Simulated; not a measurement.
# Al_Sn-Sb_O (−2) in a 72-atom cell of SnO2 (P4_2/mnm)

Wanted: the geometry of Al_Sn-Sb_O at charge −2 in SnO2 (P4_2/mnm), and the states that it brings. We take a cell of 72 host atoms with 1 Sn and 1 O taken out and 1 Al and 1 Sb put in.

Program: an electronic-structure code. Level of theory: plane-wave PAW DFT, r2SCAN; relaxation and single points of a defect supercell at fixed charge in a uniform background. Results are calculated unless marked as measured.

### 1. Starting point

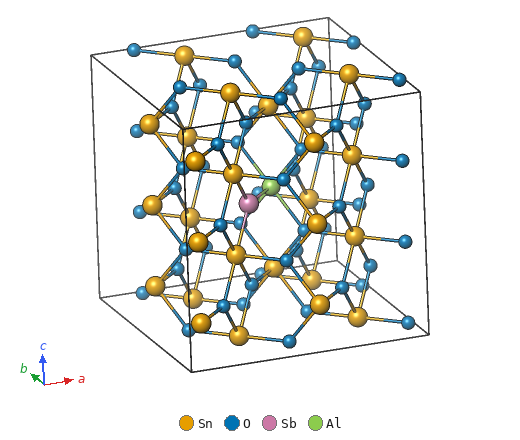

Start, viewed from a free direction; tin orange, oxygen blue, antimony pink, aluminium green. Some periodic images of atoms are drawn too.

The cell holds 72 atoms: 23 Sn, 47 O, 1 Sb and 1 Al. Its edges and angles: a = 9.516 Å, b = 9.516 Å, c = 9.602 Å, α = 90.0°, β = 90.0°, γ = 90.0°. It derives from SnO2 (space group P4_2/mnm). Nearest the centre at fractional (0.424, 0.424, 0.667): Sb18 at 1.03 Å, Al68 at 1.03 Å, O45 at 2.31 Å, O28 at 2.31 Å, O51 at 2.31 Å, O34 at 2.31 Å, Sn7 at 2.83 Å, Sn13 at 2.83 Å. The cell carries charge −2.

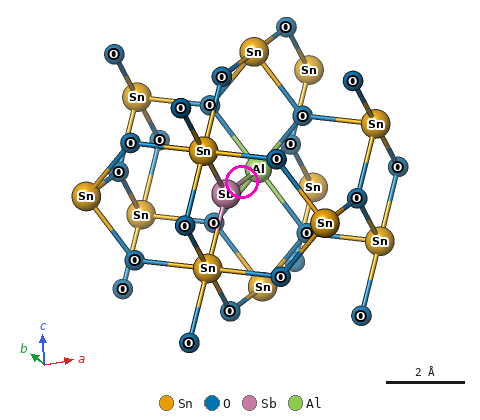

The atoms within 5 Å of the centre. A ring marks the centre wherever it is empty.

Known beforehand: the electronic dielectric constant, (4.60, 4.60, 4.91), and the static one, (13.48, 13.48, 10.42), from a response run on this crystal (DFPT, PBEsol) at that run's own cell.

The cell's shortest repeat is 9.5 Å.

The run is spin-polarised, with the moment locked to 2 μB.

### 2. Geometry, r2SCAN

Random displacements of about 0.05 Å break the site symmetry at the start, so that the relaxation can reach a distorted minimum if there is one. Forces are taken at one point at (¼, ¼, ¼). The cell holds 2 electrons more than the neutral one, with a uniform background that keeps it neutral on the whole. The moment is locked at 2 μB to get this spin state; other moments, where tried, are runs of their own.

Input file qm2_M2.relax/input.yaml:

```yaml
crystal:
  lattice:
    - [9.51550307, 0.0, 0.0]
    - [0.0, 9.51550307, 0.0]
    - [0.0, 0.0, 9.60204439]
  atoms:
    - { symbol: Sn, position: [0.25, 0.25, 0.16666667] }
    - { symbol: Sn, position: [0.0, 0.0, 0.0] }
    - { symbol: O, position: [0.09702862, 0.40297138, 0.16666667] }
    - { symbol: O, position: [0.40297138, 0.09702862, 0.16666667] }
    - { symbol: O, position: [0.15297138, 0.15297138, 0.0] }
    - { symbol: O, position: [0.34702862, 0.34702862, 0.0] }
    - { symbol: Sn, position: [0.25, 0.25, 0.5] }
    - { symbol: Sn, position: [0.0, 0.0, 0.33333333] }
    - { symbol: O, position: [0.09702862, 0.40297138, 0.5] }
    - { symbol: O, position: [0.40297138, 0.09702862, 0.5] }
    - { symbol: O, position: [0.15297138, 0.15297138, 0.33333333] }
    - { symbol: O, position: [0.34702862, 0.34702862, 0.33333333] }
    - { symbol: Sn, position: [0.25, 0.25, 0.83333333] }
    - { symbol: Sn, position: [0.0, 0.0, 0.66666667] }
    - { symbol: O, position: [0.09702862, 0.40297138, 0.83333333] }
    - { symbol: O, position: [0.40297138, 0.09702862, 0.83333333] }
    - { symbol: O, position: [0.15297138, 0.15297138, 0.66666667] }
    - { symbol: Sb, position: [0.34702862, 0.34702862, 0.66666667] }
    - { symbol: Sn, position: [0.25, 0.75, 0.16666667] }
    - { symbol: Sn, position: [0.0, 0.5, 0.0] }
    - { symbol: O, position: [0.09702862, 0.90297138, 0.16666667] }
    - { symbol: O, position: [0.40297138, 0.59702862, 0.16666667] }
    - { symbol: O, position: [0.15297138, 0.65297138, 0.0] }
    - { symbol: O, position: [0.34702862, 0.84702862, 0.0] }
    - { symbol: Sn, position: [0.25, 0.75, 0.5] }
    - { symbol: Sn, position: [0.0, 0.5, 0.33333333] }
    - { symbol: O, position: [0.09702862, 0.90297138, 0.5] }
    - { symbol: O, position: [0.40297138, 0.59702862, 0.5] }
    - { symbol: O, position: [0.15297138, 0.65297138, 0.33333333] }
    - { symbol: O, position: [0.34702862, 0.84702862, 0.33333333] }
    - { symbol: Sn, position: [0.25, 0.75, 0.83333333] }
    - { symbol: Sn, position: [0.0, 0.5, 0.66666667] }
    - { symbol: O, position: [0.09702862, 0.90297138, 0.83333333] }
    - { symbol: O, position: [0.40297138, 0.59702862, 0.83333333] }
    - { symbol: O, position: [0.15297138, 0.65297138, 0.66666667] }
    - { symbol: O, position: [0.34702862, 0.84702862, 0.66666667] }
    - { symbol: Sn, position: [0.75, 0.25, 0.16666667] }
    - { symbol: Sn, position: [0.5, 0.0, 0.0] }
    - { symbol: O, position: [0.59702862, 0.40297138, 0.16666667] }
    - { symbol: O, position: [0.90297138, 0.09702862, 0.16666667] }
    - { symbol: O, position: [0.65297138, 0.15297138, 0.0] }
    - { symbol: O, position: [0.84702862, 0.34702862, 0.0] }
    - { symbol: Sn, position: [0.75, 0.25, 0.5] }
    - { symbol: Sn, position: [0.5, 0.0, 0.33333333] }
    - { symbol: O, position: [0.59702862, 0.40297138, 0.5] }
    - { symbol: O, position: [0.90297138, 0.09702862, 0.5] }
    - { symbol: O, position: [0.65297138, 0.15297138, 0.33333333] }
    - { symbol: O, position: [0.84702862, 0.34702862, 0.33333333] }
    - { symbol: Sn, position: [0.75, 0.25, 0.83333333] }
    - { symbol: Sn, position: [0.5, 0.0, 0.66666667] }
    - { symbol: O, position: [0.59702862, 0.40297138, 0.83333333] }
    - { symbol: O, position: [0.90297138, 0.09702862, 0.83333333] }
    - { symbol: O, position: [0.65297138, 0.15297138, 0.66666667] }
    - { symbol: O, position: [0.84702862, 0.34702862, 0.66666667] }
    - { symbol: Sn, position: [0.75, 0.75, 0.16666667] }
    - { symbol: Sn, position: [0.5, 0.5, 0.0] }
    - { symbol: O, position: [0.59702862, 0.90297138, 0.16666667] }
    - { symbol: O, position: [0.90297138, 0.59702862, 0.16666667] }
    - { symbol: O, position: [0.65297138, 0.65297138, 0.0] }
    - { symbol: O, position: [0.84702862, 0.84702862, 0.0] }
    - { symbol: Sn, position: [0.75, 0.75, 0.5] }
    - { symbol: Sn, position: [0.5, 0.5, 0.33333333] }
    - { symbol: O, position: [0.59702862, 0.90297138, 0.5] }
    - { symbol: O, position: [0.90297138, 0.59702862, 0.5] }
    - { symbol: O, position: [0.65297138, 0.65297138, 0.33333333] }
    - { symbol: O, position: [0.84702862, 0.84702862, 0.33333333] }
    - { symbol: Sn, position: [0.75, 0.75, 0.83333333] }
    - { symbol: Al, position: [0.5, 0.5, 0.66666667] }
    - { symbol: O, position: [0.59702862, 0.90297138, 0.83333333] }
    - { symbol: O, position: [0.90297138, 0.59702862, 0.83333333] }
    - { symbol: O, position: [0.65297138, 0.65297138, 0.66666667] }
    - { symbol: O, position: [0.84702862, 0.84702862, 0.66666667] }
  host:
    repeats: [2, 2, 3]
    atoms:
      - { symbol: Sn, position: [0.5, 0.5, 0.5] }
      - { symbol: Sn, position: [0.0, 0.0, 0.0] }
      - { symbol: O, position: [0.19405723, 0.80594277, 0.5] }
      - { symbol: O, position: [0.80594277, 0.19405723, 0.5] }
      - { symbol: O, position: [0.30594277, 0.30594277, 0.0] }
      - { symbol: O, position: [0.69405723, 0.69405723, 0.0] }
total_charge: -2
basis:
  ecutwfc: 500
  xc_grid: 2
hamiltonian:
  xc: r2scan
  pseudopotentials: { kind: paw, paw: { folder: soft_1 } }
kpoints:
  mp_grid: { grid: [1, 1, 1], shift: [0.25, 0.25, 0.25] }
magnetization:
  spin_polarized: true
  initial_magnetization: 2
  spin_locking: { lock_magnetization: hard }
scf:
  occupations: { method: fixed }
  max_iter: 60
output:
  forces: true
  charged_corrections:
    epsilon: [4.6, 4.6, 4.91]
    static_epsilon: [13.48, 13.48, 10.42]
    defect_position: [0.423514, 0.423514, 0.666667]
relax:
  f_tol: 0.02
  max_steps: 80
  random_displacement: { amplitude: 0.05, seed: 3919 }
checkpoint:
  write: "../qm2_M2.relax.run"
  compress: false
  write_wavefunctions: true
  write_every: 100000
```

Command:

```
$ dft run input.yaml --threads 8 --pin off --max-ram 15073MiB --backend cpu --events-out ev --progress --plain --runs-dir out
```

Numbers of over 12 decimals in the logs are rounded to 6 here.

The program printed:

```text
[... repeated set-up lines and file paths are left out, and long positions are rounded to six places ...]
Warning: This run holds its total moment fixed (magnetization.spin_locking.lock_magnetization: hard) and mixes its density by anderson or broyden (scf.mixing.algorithm, typed or taken by auto). [...]
Engine: dft, aarch64-unknown-linux-gnu
Pseudopotentials: kind: paw
Pseudopotential: Sn, paw, valence charge 14, recommended cutoff 500 eV (meta_gga), soft_1/Sn.paw
Pseudopotential: O, paw, valence charge 6, recommended cutoff 500 eV (meta_gga), soft_1/O.paw
Pseudopotential: Sb, paw, valence charge 15, recommended cutoff 500 eV (meta_gga), soft_1/Sb.paw
Pseudopotential: Al, paw, valence charge 3, recommended cutoff 500 eV (meta_gga), soft_1/Al.paw
Functional definition: r2SCAN
  parameter k0 = 0.174
  parameter k1 = 0.065
  parameter a1 = 4.9479
  exchange = r2scan_x(k0 = k0, k1 = k1, a1 = a1)
  correlation = r2scan_c
Crystal: 72 atoms, lattice volume = 869.415 Å³
Basis set: ecut = 500 eV, 22119 PW (Γ), exchange–correlation on 144×144×144 points (8 copies of the dense FFT grid, shifted against one another)
Bands: 385, of which v1, the nominal top of the filled ones, is band 312 counted from 1 (311 counted from 0)
Symmetry: 1 space group operations
k-points: 1
Non-local potential: Sn, projectors of the file, l = 0: 2, l = 1: 2, l = 2: 2, l = 3: 1
Non-local potential: O, projectors of the file, l = 0: 2, l = 1: 2, l = 2: 1
Non-local potential: Sb, projectors of the file, l = 0: 2, l = 1: 2, l = 2: 2, l = 3: 1
Non-local potential: Al, projectors of the file, l = 0: 2, l = 1: 2, l = 2: 1
PAW form: soft (Blöchl's): semilocal exchange-correlation on the pseudo side does not see the compensation charge
PAW frozen core: Sn, regenerated for the run's functional (the file was generated under x = pbe(κ = 0.804, μ = 0.219515), c = pbe(β = 0.066725))
PAW frozen core: O, regenerated for the run's functional (the file was generated under x = pbe(κ = 0.804, μ = 0.219515), c = pbe(β = 0.066725))
PAW frozen core: Sb, regenerated for the run's functional (the file was generated under x = pbe(κ = 0.804, μ = 0.219515), c = pbe(β = 0.066725))
PAW frozen core: Al, regenerated for the run's functional (the file was generated under x = pbe(κ = 0.804, μ = 0.219515), c = pbe(β = 0.066725))
PAW one-centre angular grid: Sn, 590 points (default); XC on 160 Gauss nodes
PAW one-centre angular grid: O, 302 points (default); XC on 160 Gauss nodes
PAW one-centre angular grid: Sb, 590 points (default); XC on 160 Gauss nodes
PAW one-centre angular grid: Al, 302 points (default); XC on 160 Gauss nodes
Initial density: superposition of atomic densities (chi_scale 0.1, normalization cell, long waves kept (reshape's long-wave potential 0.55 eV rms))
Starting moments: Σ|m| = 2 μB on 72 of 72 sites
Initial wavefunctions: pseudopotential atomic-orbital guess
Functional: x = r2scan, c = r2scan; τ floored in thin density (d = 2e-4 eV/Å³)
SCF iter   1: F=—  HF=-172629.200752 eV  |F-HF|=—  |Δ(HF+E_count)|=         —  Δρ=3.91e-2 (↑3.81e-2 ↓3.91e-2)  dr2=6.45e1  dr2_τ=1.44e0  dr2_m=1.31e-1  M=2.000 μB ∫|m|=2.010 μB  β_m=1.20  ethr=3.10e-3  ⟨swp⟩=5.0  Hψ=2644  notcnv=0  defer=138
preconditioner: auto → Resta (q_TF=auto, 2.582 Å⁻¹)  ε∞=3.3  [insulator: Δε(μ)=0.138 eV  Ē_g=20.768 eV  n_scr=250 (ndim 8)  ℏωp=31.2 eV  f_vac=0.000  ε∞_Penn≈3.3]
spin=Collinear: Resta preconditioning applied to the charge; magnetization (m = ρ↑ − ρ↓) channel mixes plain (no charge-response kernel on spin).
SCF iter   2: F=—  HF=-172624.496158 eV  |F-HF|=—  |Δ(HF+E_count)|=    4.70e0  Δρ=2.71e-2 (↑2.59e-2 ↓2.71e-2)  dr2=2.21e1  dr2_τ=1.27e-1  dr2_m=2.00e-1  M=2.000 μB ∫|m|=2.099 μB  β_m=1.20  ethr=3.10e-3  ⟨swp⟩=3.0  Hψ=1461  notcnv=0  defer=141  κ⁻¹=1.0e0(r=1)
SCF iter   3: F=—  HF=-172624.065566 eV  |F-HF|=—  |Δ(HF+E_count)|=   4.31e-1  Δρ=1.50e-2 (↑1.49e-2 ↓1.50e-2)  dr2=4.92e0  dr2_τ=6.33e-2  dr2_m=1.28e-1  M=2.000 μB ∫|m|=2.242 μB  β_m=1.20  ethr=3.10e-3  ⟨swp⟩=2.5  Hψ=1196  notcnv=0  defer=140  κ⁻¹=1.9e-1(r=2)
SCF iter   4: F=—  HF=-172624.411510 eV  |F-HF|=—  |Δ(HF+E_count)|=   3.46e-1  Δρ=7.84e-3 (↑7.78e-3 ↓7.84e-3)  dr2=9.55e-1  dr2_τ=2.12e-2  dr2_m=4.45e-3  M=2.000 μB ∫|m|=2.185 μB  β_m=1.20  ethr=7.88e-4  ⟨swp⟩=2.5  Hψ=1356  notcnv=0  defer=141  κ⁻¹=2.5e-2(r=3)
SCF iter   5: F=—  HF=-172624.528815 eV  |F-HF|=—  |Δ(HF+E_count)|=   1.17e-1  Δρ=3.24e-3 (↑3.24e-3 ↓3.18e-3)  dr2=1.75e-1  dr2_τ=4.32e-3  dr2_m=1.35e-3  M=2.000 μB ∫|m|=2.141 μB  β_m=1.20  ethr=1.53e-4  ⟨swp⟩=2.5  Hψ=1029  notcnv=0  defer=142  κ⁻¹=7.0e-3(r=4)
SCF iter   6: F=—  HF=-172624.572721 eV  |F-HF|=—  |Δ(HF+E_count)|=   4.39e-2  Δρ=1.15e-3 (↑1.09e-3 ↓1.15e-3)  dr2=3.38e-2  dr2_τ=5.10e-4  dr2_m=8.88e-4  M=2.000 μB ∫|m|=2.142 μB  β_m=1.20  ethr=2.81e-5  ⟨swp⟩=2.5  Hψ=1365  notcnv=0  defer=142  κ⁻¹=5.6e-4(r=5)
SCF iter   7: F=—  HF=-172624.581508 eV  |F-HF|=—  |Δ(HF+E_count)|=   8.79e-3  Δρ=4.91e-4 (↑4.91e-4 ↓4.84e-4)  dr2=5.78e-3  dr2_τ=1.07e-4  dr2_m=5.13e-5  M=2.000 μB ∫|m|=2.149 μB  β_m=1.20  ethr=5.42e-6  ⟨swp⟩=2.5  Hψ=1224  notcnv=0  defer=142  κ⁻¹=1.9e-4(r=6)
[...]
relax step  17: F+E_penalty+E_count = -172636.85345778 eV  Δ(F+E_penalty+E_count) = -1.164e-3 eV  max|allowed force component| = 1.682e-2 eV/Å  Δτ_max = 0.0056 Å  (7 SCF iters, accepted)
NSCF: frozen V_eff on 1 k-points
the band table was solved once a step of the walk had ended and its energy, with any forces and stress, was formed, with the checks that follow a solve (3341 applications of the Hamiltonian). They found nothing against the state; [...]
iter 1 solved again at ethr=1.09e-11 eV; its pass at ethr=3.10e-3 eV (dr2=6.83e-8 eV) is discarded
SCF iter   1: F=—  HF=-172636.853458 eV  |F-HF|=—  |Δ(HF+E_count)|=         —  Δρ=1.88e-6 (↑1.85e-6 ↓1.88e-6)  dr2=6.82e-8  dr2_τ=1.37e-9  dr2_m=4.86e-10  M=2.000 μB ∫|m|=2.124 μB  β_m=1.20  ethr=1.09e-11  ⟨swp⟩=1.0  Hψ=2138  notcnv=0
SCF iter   2: F=-172636.853458 eV  HF=-172636.853458 eV  |F-HF|=3.64e-8  |Δ(HF+E_count)|=   3.25e-8  Δρ=1.38e-6 (↑1.38e-6 ↓1.38e-6)  dr2=3.81e-8  dr2_τ=7.30e-10  dr2_m=2.15e-11  M=2.000 μB ∫|m|=2.124 μB  ethr=1.09e-11  ⟨swp⟩=3.0  Hψ=1692  notcnv=0
SCF 18 converged in 2 iterations: F = -172636.853458 eV  dr2 = 3.81e-8
NSCF: frozen V_eff on 1 k-points
the band table was solved once a step of the walk had ended and its energy, with any forces and stress, was formed, with the checks that follow a solve (2414 applications of the Hamiltonian). They found nothing against the state; [...]
SCF converged after 2 iterations
Stability not checked: this state was not tested for a lower state beside it, because the mixer in use, unlike msr1, does not test its closes by its own steps (another_mixer; see scf.mixing.algorithm and scf.lower_state_search)
Magnetization: 2.0000 μB (313.0000 up, 311.0000 down)
Absolute magnetization: 2.1189 μB (∫|ρ↑−ρ↓|, with the PAW one-centre terms)
Spin contamination: 0.0057 ħ² per cell (⟨S²⟩ above its minimum at these occupations)
Per-site moments (μB) at R_I (Å): [(0.00480787, 0.827316), (0.00965499, 0.843798), (0.00611908, 0.847883), [... 69 left out ...]
Free energy (F): -172636.853458 eV
Harris-Foulkes:  -172636.853458 eV  (|F-HF|=3.64e-8)
Internal energy: -172636.853458 eV  (E = F + TS)
E sigma→0 (E₀):  -172636.853458 eV
Fermi energy:    12.236636 (↑ 12.239671, ↓ 11.124021) eV
--- Per-component energies (eV) ---
  E_band       = -1852.941035
  E_kinetic    = 12173.411571
  E_local      = -38574.722806  (includes V_loc(G=0)·N_el)
  E_nonlocal   = 6189.930170
  E_hartree    = 17581.575815
  E_xc         = -6133.024099
  E_vxc        = -6905.545492  (∫ρ·V_xc dr)
  E_paw        = -113997.188191  (= ΣΔE_a)
  E_vpaw       = -10331.007042  (= ΣTr[D̂ρ^β])
  E_aug_tail   = 0.014883  (compensation charges beyond the density's cutoff)
  E_vtau       = 431.826159  (kinetic-family band-sum trace: ∫τ·v_τ [+ j·A + Jᵃ·Aᵃ] dr)
  E_ewald      = -49892.707903
  E_core_change = 15.857103  (= ΣΔE_core)
  E_smearing   = -0.000000  (= −TS)
  E_closure    = 0.000000  (closes the sum)
  E_deformation_potential = -35.688232  (in the stress; not in F)
  Σ components = -172636.853458   (vs F -172636.853458, Δ=0.00e0)
--- Forces (eV/Å), atoms counted from 1 ---
  atom   1  Sn     0.00789483    -0.00114912    -0.00250019
  atom   2  Sn     0.00221212     0.00096330    -0.00201788
  [... 4 atoms left out ...]
  atom   7  Sn    -0.00395499    -0.00208929     0.00504579
  [... 4 atoms left out ...]
  atom  12  O     -0.00288796     0.00002966    -0.00294134
  atom  13  Sn    -0.00127655     0.00151117    -0.00694369
  [... 4 atoms left out ...]
  atom  18  Sb    -0.00358297     0.01024737     0.00804526
  [... 9 atoms left out ...]
  atom  28  O     -0.00023914    -0.00094815    -0.01095301
  [... 5 atoms left out ...]
  atom  34  O      0.00295954    -0.00381697     0.00062552
  [... 10 atoms left out ...]
  atom  45  O      0.00453413    -0.00460481    -0.00545737
  [... 5 atoms left out ...]
  atom  51  O      0.00042565    -0.00414616     0.00392032
  [... 16 atoms left out ...]
  atom  68  Al     0.01644989     0.00101435     0.00708529
  [... 2 atoms left out ...]
  atom  71  O     -0.00777206    -0.00692313     0.00012973
  [... 1 atom left out ...]
  max |Σ_I F_I| component: 2.00e-3 eV/Å
--- Charged-cell corrections in eV (Makov–Payne, q = -2.000 e, ε = [13.480, 13.480, 10.420]) ---
  F (periodic)     = -172636.853458  (uncorrected; the corrections below are reported, never added to it)
  E_corr1          = +0.687518  (monopole, q²α_M/2ε̄L, of the cell on which ε is isotropic)
  F Makov-Payne    = -172636.165940  (F + E_corr1; no measured alignment; for a localised charge, not one spread in a band: unchecked)
  no potential alignment in this run, which stands beside a crystal: run the host's input off dft write-host-input, and read the two finished runs by dft place-levels (neither reads a slab, a wire or a sheet, whose cell leaves a vacuum)
--- Band table (eV) ---
  k-point 0 ↑: bands = ["-17.6635", "-17.6557", "-17.5963", "-17.5466", [... 377 left out ...] "21.0114", "21.0515", "21.0705", "21.1582"]
  k-point 0 ↓: bands = ["-17.5828", "-17.5579", "-17.4783", "-17.4589", [... 377 left out ...] "21.0615", "21.1030", "21.1394", "21.2278"]
--- Relaxed structure (17 steps of the walk, 16 accepted, 0 SCFs on fresh bases) ---
  F+E_penalty+E_count = -172636.85345778 eV   max|allowed force component| = 1.682e-2 eV/Å
  atoms:
    - { symbol: Sn, position: [0.252255, 0.250343, 0.166862] }
    - { symbol: Sn, position: [-0.000412, -0.000370, 0.001971] }
    [... 4 atoms left out ...]
    - { symbol: Sn, position: [0.248404, 0.245790, 0.496895] }
    [... 4 atoms left out ...]
    - { symbol: O, position: [0.347311, 0.349790, 0.325319] }
    - { symbol: Sn, position: [0.249026, 0.245223, 0.836820] }
    [... 4 atoms left out ...]
    - { symbol: Sb, position: [0.433397, 0.368800, 0.666913] }
    [... 9 atoms left out ...]
    - { symbol: O, position: [0.409005, 0.619926, 0.488246] }
    [... 5 atoms left out ...]
    - { symbol: O, position: [0.408538, 0.618874, 0.845052] }
    [... 10 atoms left out ...]
    - { symbol: O, position: [0.608428, 0.400754, 0.485329] }
    [... 5 atoms left out ...]
    - { symbol: O, position: [0.608618, 0.401041, 0.848659] }
    [... 16 atoms left out ...]
    - { symbol: Al, position: [0.467962, 0.636555, 0.666624] }
    [... 2 atoms left out ...]
    - { symbol: O, position: [0.649290, 0.662547, 0.666814] }
    [... 1 atom left out ...]
```

Wall time 7.5 min (8 threads of Arm Neoverse V2, shared host); peak memory 5 GiB.

(Continued in part 2 of 2.)

[Logs are printed without paths, hosts, clocks, repeated set-up lines and the standing remarks that a program may print on its own settings, such as how far it seeks lower states.]

[Hosts, paths, dates, database ids (printed as entryN), source tags and the programs' standing remarks are cut or masked in the printed files.]

[A defect's name tells the site on which it was built; relaxed atoms can leave that site.]

[For some hosts the program warned that the k-mesh of the response run may be too coarse for force constants and the static dielectric constant; such warnings are not shown here.]
